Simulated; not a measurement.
**Formation energy and levels of the self-interstitial Mg_i (6-fold void) in MgH2 (Pbcn)**

Wanted: the transition levels of a self-interstitial in MgH2 (Pbcn), from a cell of 96 host atoms with 1 Mg put in.

Program: an electronic-structure code. Level of theory: place-levels on PBEsol runs: charge-transition levels and formation energies with image-charge correction and potential alignment at the atomic sites. Results are calculated unless marked as measured.

## Step 1: The starting structure

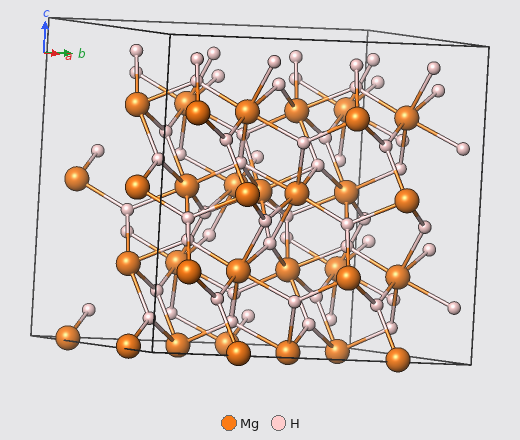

The cell as given, slightly off an axis (magnesium orange, hydrogen pink).

The cell holds 97 atoms: 33 Mg and 64 H. Cell: a = 8.952 Å, b = 10.787 Å, c = 9.789 Å, α = 90.0°, β = 90.0°, γ = 90.0°. It derives from MgH2 (space group Pbcn). Nearest the centre at fractional (0.255, 0.313, 0.118): Mg97 at 0.00 Å, H10 at 1.93 Å, H11 at 1.93 Å, H19 at 1.93 Å, H8 at 1.96 Å, H5 at 1.97 Å, H6 at 2.10 Å, Mg50 at 2.21 Å.

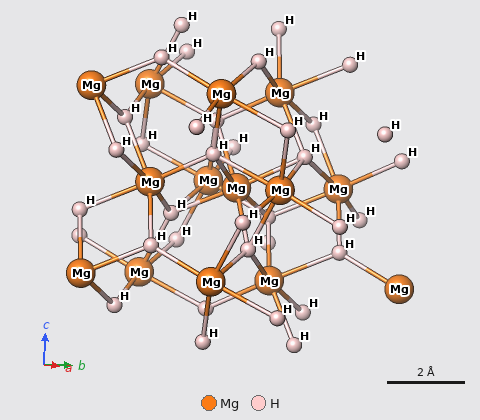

The atoms within 5 Å of the centre. Bonds to atoms that aren't drawn are left out.

Screening for the image-charge correction: ε∞ = (4.23, 4.33, 4.34), ε0 = (11.82, 11.40, 11.83), from a response run on this crystal (DFPT, PBEsol) at that run's own cell.

The cell's shortest repeat is 9.0 Å.

## Step 2: Charge states

Levels follow from differences of total energies between charge states, each relaxed by itself.

Each atom starts 0.05 Å or so off its site in a random direction. Forces are taken at one point at (¼, ¼, ¼). The cell holds 1 electron more than the neutral one, with a uniform background that keeps it neutral on the whole. The electron count is odd, so at least one spin is unpaired; this run locks the moment at 1 μB.

The sampling was tested on the host first: at the k-points planned (1x1x1 shifted 0.25 0.25 0.25) its energy lies 0.000 eV an atom from the dense-mesh value, under the bound of 0.02 eV set for this test; that bounds the host's error, not the defect's.

One state's input; the others differ in charge, spin, start and seed, and in occupations where the table says so.

Input file qm1_M1.relax/input.yaml:

```yaml
crystal:
  lattice:
    - [4.47603151, 0.0, 0.0]
    - [0.0, 5.39366888, 0.0]
    - [0.0, 0.0, 4.89464524]
  atoms:
    - { symbol: Mg, position: [0.5, 0.83046813, 0.75] }
    - { symbol: Mg, position: [0.0, 0.66953187, 0.25] }
    - { symbol: Mg, position: [0.5, 0.16953187, 0.25] }
    - { symbol: Mg, position: [0.0, 0.33046813, 0.75] }
    - { symbol: H, position: [0.72999586, 0.8939272, 0.42110026] }
    - { symbol: H, position: [0.22999586, 0.6060728, 0.57889974] }
    - { symbol: H, position: [0.77000414, 0.6060728, 0.92110026] }
    - { symbol: H, position: [0.27000414, 0.8939272, 0.07889974] }
    - { symbol: H, position: [0.72999586, 0.1060728, 0.92110026] }
    - { symbol: H, position: [0.22999586, 0.3939272, 0.07889974] }
    - { symbol: H, position: [0.77000414, 0.3939272, 0.42110026] }
    - { symbol: H, position: [0.27000414, 0.1060728, 0.57889974] }
  supercell: [2, 2, 2]
  defects:
    - { interstitial: { symbol: Mg, position: [0.255245, 0.312517, 0.117959] } }
total_charge: -1
basis:
  ecutwfc: 420
  xc_grid: 2
hamiltonian:
  xc: pbesol
kpoints:
  mp_grid: { grid: [1, 1, 1], shift: [0.25, 0.25, 0.25] }
magnetization:
  spin_polarized: true
  initial_magnetization: 1
  spin_locking: { lock_magnetization: hard }
scf:
  occupations: { method: fixed }
  max_iter: 80
output:
  forces: true
  charged_corrections: { epsilon: [4.23, 4.33, 4.34], static_epsilon: [11.82, 11.4, 11.83] }
relax:
  f_tol: 0.02
  max_steps: 80
  random_displacement: { amplitude: 0.05, seed: 1974 }
checkpoint:
  write: "../qm1_M1.relax.run"
  compress: false
  write_wavefunctions: true
  write_every: 100000
```

The run is started by

```bash
$ dft run input.yaml --threads 4 --pin off --max-ram 7536MiB --backend cpu --events-out ev --progress --plain --runs-dir out
```

Defect states can disperse in a cell of this size, so the energy is taken again at a 2×2×2 shifted mesh, on the relaxed structure.

The run of this state that the levels use, under PBEsol:

Input file qm1_M1.point/input.yaml:

```yaml
crystal:
  checkpoint: "../qm1_M1.relax.run"
  host: checkpoint
total_charge: -1
basis:
  ecutwfc: 420
  xc_grid: 2
hamiltonian:
  xc: pbesol
kpoints:
  mp_grid: { grid: [2, 2, 2], shift: [0.5, 0.5, 0.5] }
magnetization:
  spin_polarized: true
  initial_magnetization: 1
  spin_locking: { lock_magnetization: hard }
scf:
  occupations: { method: fermi_dirac, width: 0.01 }
  max_iter: 80
output:
  forces: true
  eigenvalues: true
  charged_corrections:
    epsilon: [4.23, 4.33, 4.34]
    static_epsilon: [11.82, 11.4, 11.83]
    defect_position: [0.255245, 0.312517, 0.117959]
  eigenstates: { localisation: true }
  populations: true
  efg: {}
  band_densities: [{ bands: [v1, v1] }, { bands: [c1, c1] }]
  write_density: true
  write_potential: true
  volumetric_format: npy
checkpoint:
  read: "../qm1_M1.relax.run"
  write: "../qm1_M1.point.run"
  compress: false
  write_wavefunctions: false
  write_every: 100000
```

Relaxations under PBEsol at one point at (¼, ¼, ¼); times on 4 threads of Arm Neoverse V1, shared host:

| charge | moment (μB) | occupations | outcome | steps | largest displacement against the far atoms (Å) | time |
| --- | --- | --- | --- | --- | --- | --- |
| −1 | 1 | fixed | converged | 17 | 0.87 | 6.4 min |
| 0 | 0 | fixed | converged | 30 | 2.67 | 4.3 min |
| +1 | 1 | fixed | converged | 5 | 0.46 | 1.8 min |
| +2 | 0 | fixed | converged | 5 | 0.44 | 52 s |

Single points under PBEsol at a 2×2×2 shifted mesh; times on 4 threads of Arm Neoverse V1, shared host:

| charge | moment (μB) | occupations | outcome | time |
| --- | --- | --- | --- | --- |
| −1 | 1 | fermi-dirac | converged | 3.8 min |
| 0 | 0 | fermi-dirac | converged | 94 s |
| +1 | 1 | fermi-dirac | converged | 2.9 min |
| +2 | 0 | fermi-dirac | converged | 79 s |

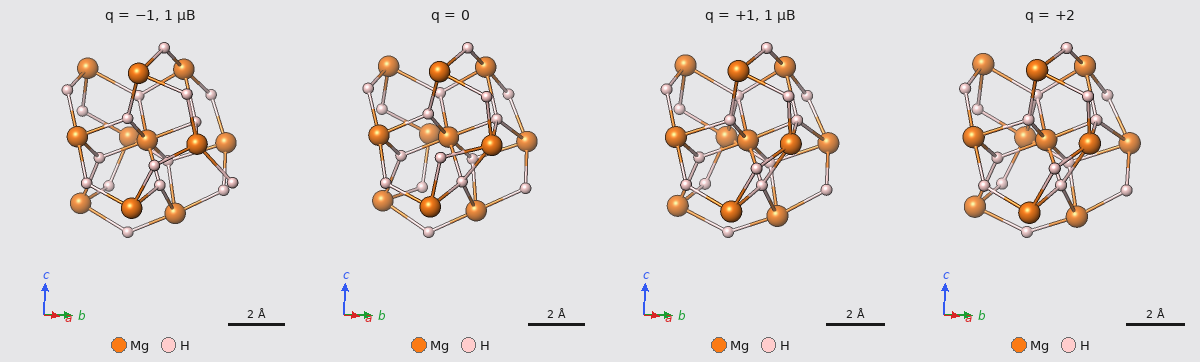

The structures near the centre after relaxation with PBEsol, by charge.

Distances (Å) from Mg97 to the nearest atoms after relaxation with PBEsol:

| charge | moment (μB) | 1. | 2. | 3. | 4. | 5. | 6. |
| --- | --- | --- | --- | --- | --- | --- | --- |
| −1 | 1 | H 1.89 | H 1.90 | H 1.91 | H 1.92 | H 1.92 | H 1.93 |
| 0 | 0 | H 1.87 | H 1.88 | H 1.89 | H 1.91 | H 1.91 | H 1.95 |
| +1 | 1 | H 1.89 | H 1.89 | H 1.90 | H 1.90 | H 1.92 | H 1.93 |
| +2 | 0 | H 1.88 | H 1.89 | H 1.90 | H 1.91 | H 1.92 | H 1.92 |

## Step 3: place-levels, PBEsol

A charged cell interacts with its images and the background, and its potential has another zero than the host's. place-levels removes the first by a point-charge model, screened by the static dielectric constant since the ions have relaxed around the charge, and the second by comparing potentials at atoms far from the defect.

The host is a run of the defect-free crystal in the same cutoffs, grids and k-points, so that basis and sampling errors cancel in part in the differences. Its band edges come from a run of the primitive cell that searches the zone for them. The host is run in a cell of 24 atoms on a matching mesh. Chemical potentials are energies per atom of Mg (hcp), run with the same functional and cutoff.

Input file levels.point.yaml:

```yaml
host:
  run: host.point.run
  levels_from: { run: edges.point.run }
states: [qm1_M1.point.run, q0.point.run, qp1_M1.point.run, qp2.point.run]
geometry_from:
  qm1_M1.point.run: qm1_M1.relax.run
  q0.point.run: q0.relax.run
  qp1_M1.point.run: qp1_M1.relax.run
  qp2.point.run: qp2.relax.run
  host.point.run: host.relax.run
chemical_potentials:
  Mg:
    energy: -1912.053531
    dataset: "<sha256 of the dataset>"
epsilon: [4.23, 4.33, 4.34]
static_epsilon: [11.82, 11.4, 11.83]
vertical:
  - { from: qm1_M1.point.run, to: qm1_M1.point_neutral.run }
  - { from: qp1_M1.point.run, to: qp1_M1.point_neutral.run }
  - { from: qp2.point.run, to: qp2.point_neutral.run }
```

The run is started by

```bash
$ dft place-levels levels.point.yaml -- --threads 4 --pin off --max-ram 7536MiB
```

Numbers of over 12 decimals in the logs are rounded to 6 here.

Log:

```text
[... repeated set-up lines and file paths are left out, and long positions are rounded to six places ...]
(+2/+1) 3.151 eV above the valence edge, 0.249 eV under the conduction edge; not on the lower envelope
(+1/0) 2.654 eV above the valence edge, 0.747 eV under the conduction edge; not on the lower envelope
(0/-1) 3.661 eV above the valence edge (+3.964 eV without the band-filling correction), in the conduction band
(+2/0) 2.902 eV above the valence edge, 0.498 eV under the conduction edge: charges between them are lowest nowhere
formation energy of charge +2: -2.869 eV with the Fermi level at the valence edge
formation energy of charge +1: +0.282 eV with the Fermi level at the valence edge
formation energy of charge 0: +2.935 eV with the Fermi level at the valence edge
formation energy of charge -1: +6.597 eV with the Fermi level at the valence edge
vertical -1 to 0: no energy, since no alignment is typed
  the change from vertical[0].from (qm1_M1.point.run) to vertical[0].to (qm1_M1.point_neutral.run): by its potential at epsilon [4.23, 4.33, 4.34] it stands at 0.239 0.336 0.110, with an rms radius of about 5.1 Å (2.4 3.1 3.2 Å across the planes of the cell's [...]
vertical +1 to 0: no energy, since no alignment is typed
  the change from vertical[1].from (qp1_M1.point.run) to vertical[1].to (qp1_M1.point_neutral.run): by its potential at epsilon [4.23, 4.33, 4.34] it stands at 0.243 0.344 0.126, with an rms radius of about 5.7 Å (3.3 3.2 3.4 Å across the planes of the cell's [...]
vertical +2 to 0: no energy, since no alignment is typed
  the change from vertical[2].from (qp2.point.run) to vertical[2].to (qp2.point_neutral.run): by its potential at epsilon [4.23, 4.33, 4.34] it stands at 0.252 0.339 0.125, with an rms radius of about 5.5 Å (3.1 3.1 3.3 Å across the planes of the cell's [...]
  edges by pbesol of host.levels_from (edges.point.run), its mesh sampled to repeats of 26.86 Å (the valence edge +0.253 eV and the conduction edge -0.394 eV from those of the host's own run), gap 3.400 eV; the host is sampled to repeats of 26.53 Å
  the defect's cells are sampled to repeats of 26.53 Å, like sampling
  charge +2: -64124.4049 eV with its correction of +1.057 eV, at epsilon [11.82, 11.4, 11.83], aligned at sites: +0.1761 eV, mean over 59 atomic sites at or beyond 4.48 Å from the defect at [0.2552, 0.3125, 0.1180], with +0.000319 for the charge's moments and [...]
  charge +1: -64118.9225 eV with its correction of +0.388 eV, at epsilon [11.82, 11.4, 11.83], aligned at sites: +0.2116 eV, mean over 59 atomic sites at or beyond 4.48 Å from the defect at [0.2552, 0.3125, 0.1180], with +0.004824 for the charge's moments and [...]
  charge 0: +0.000 eV for its dipole among its images, +0.015 omitted
  charge -1: -64107.6425 eV with its correction of -0.100 eV, at epsilon [11.82, 11.4, 11.83], aligned at sites: +0.2758 eV, mean over 59 atomic sites at or beyond 4.48 Å from the defect at [0.2552, 0.3125, 0.1180], with +0.000000 for the charge's moments and [...]
  of states[3] (qp2.point.run): it parts from the run at its places by a charge that spreads by about 3.1 Å along one vector (1.6 Å or more is wide), by its potential at epsilon [4.23, 4.33, 4.34], taken for that of held ions (one typed too small widens it), [...]
  of states[2] (qp1_M1.point.run): it parts from the run at its places by a charge that spreads by about 3.3 Å along one vector (1.6 Å or more is wide), by its potential at epsilon [4.23, 4.33, 4.34], taken for that of held ions (one typed too small widens [...]
  of states[1] (q0.point.run): its alignment with the host at atomic sites is doubtful: a part of the defect, H at [0.8650, 0.4470, 0.2106], stands 3.89 Å off the defect's place or the host's site by it, at or past 2.67 Å (0.6 of the 4.48 Å from which on the [...]
  of states[0] (qm1_M1.point.run): it parts from the run at its places by a charge that spreads by about 3.2 Å along one vector (1.7 Å or more is wide), by its potential at epsilon [4.23, 4.33, 4.34], taken for that of held ions (one typed too small widens [...]
  of vertical[0].from (qm1_M1.point.run): it parts from the run at its places by a charge that spreads by about 3.2 Å along one vector (1.7 Å or more is wide), by its potential at epsilon [4.23, 4.33, 4.34], taken for that of held ions (one typed too small [...]
  of vertical[1].from (qp1_M1.point.run): it parts from the run at its places by a charge that spreads by about 3.3 Å along one vector (1.6 Å or more is wide), by its potential at epsilon [4.23, 4.33, 4.34], taken for that of held ions (one typed too small [...]
  of vertical[2].from (qp2.point.run): its displacements don't fall off away from the defect: farther atoms stand 0.049 Å off the host's places. [...]
  of vertical[2].to (qp2.point_neutral.run): its displacements don't fall off away from the defect: farther atoms stand 0.049 Å off the host's places. [...]
```

Run time: 0.57 s. Hardware: 4 threads of Arm Neoverse V1, shared host.

Levels between the charges placed, in eV above the valence top:

|  | gap (eV) | (+2/+1) | (+1/0) | (0/−1) |
| --- | --- | --- | --- | --- |
| PBEsol | 3.40 | 3.15 | 2.65 | 3.66 |

Corrections by state:

| charge | moment (μB) | image terms and alignment (eV) | band filling (eV) | ε used | over the lowest of its charge, as the program ranks them, band filling apart (eV) |
| --- | --- | --- | --- | --- | --- |
| +2 | 0.0 | 1.057 | - | principal values (11.40, 11.82, 11.83) | 0.000 |
| +1 | 1.0 | 0.388 | - | principal values (11.40, 11.82, 11.83) | 0.000 |
| 0 | 0.0 | 0.000 | - | - | 0.000 |
| −1 | 1.0 | -0.100 | -0.302 | principal values (11.40, 11.82, 11.83) | 0.000 |

The charged structures listed were also run neutral, and place-levels reads from each pair, by the potential or the spins, how wide the charge is by which they differ; that can be the carrier of either run.

| charge | rms radius (Å) | spread where it is widest against the cell (Å) | wide from (Å) | reading |
| --- | --- | --- | --- | --- |
| +2 | 5.5 | 3.11 | 1.55 | wide |
| +1 | 5.7 | 3.28 | 1.55 | wide |
| −1 | 5.1 | 3.17 | 1.70 | wide |

The neutral runs of these pairs need not share the spin of the lowest neutral state, and very wide values only mean spread over the cell.

From the program's caveats on the states, each cut to its opening words:

- charge +2: it parts from the run at its places by a charge that spreads by about 3.1 Å along one vector (1.6 Å or more is wide), by its potential at epsilon [4.23, 4.33, [...]
- charge +2: its displacements don't fall off away from the defect: farther atoms stand 0.049 Å off the host's places
- charge +1 (1 μB): it parts from the run at its places by a charge that spreads by about 3.3 Å along one vector (1.6 Å or more is wide), by its potential at epsilon [4.23, 4.33, [...]
- charge 0: its alignment with the host at atomic sites is doubtful: a part of the defect, H at [0.8650, 0.4470, 0.2106], stands 3.89 Å off the defect's place or the [...]
- charge −1 (1 μB): it parts from the run at its places by a charge that spreads by about 3.2 Å along one vector (1.7 Å or more is wide), by its potential at epsilon [4.23, 4.33, [...]
- charge −1 (1 μB): a band-filling correction moves a carrier to the host's band edge, which changes its energy by -0.302 eV

Chemical potentials of the elements' reference phases, run alike. Formation energies (elemental references), with the Fermi level at the valence top and at the conduction bottom (gap 3.40 eV):

| charge | at valence top (eV) | at conduction bottom (eV) | correction included (eV) |
| --- | --- | --- | --- |
| +2 | -2.87 | 3.93 | 1.06 |
| +1 | 0.28 | 3.68 | 0.39 |
| 0 | 2.94 | 2.94 | 0.00 |
| −1 | 6.60 | 3.20 | -0.40 |

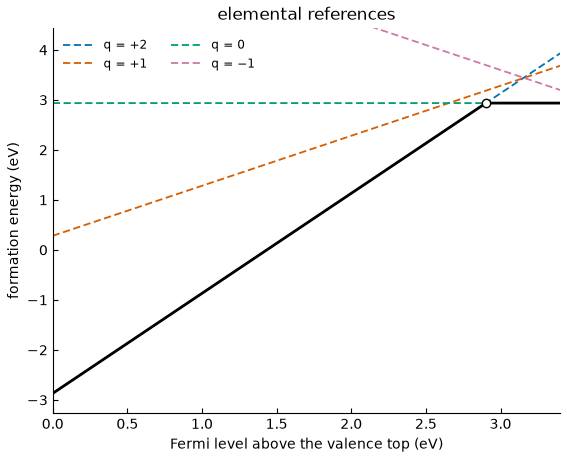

Formation energy against Fermi level; the thick line follows the lowest charge state and circles mark the transition levels.

(Continued in part 2 of 2.)

[Logs are printed without paths, hosts, clocks, repeated set-up lines and the standing remarks that a program may print on its own settings, such as how far it seeks lower states.]

[Hosts, paths, dates, database ids (printed as entryN), source tags and the programs' standing remarks are cut or masked in the printed files.]

[Where a table of states has a column of steps, it counts the stored structures, which are thinned; the runs took as many ionic steps or more.]

[A defect's name tells the site on which it was built; relaxed atoms can leave that site.]

[For some hosts the program warned that the k-mesh of the response run may be too coarse for force constants and the static dielectric constant; such warnings are not shown here.]
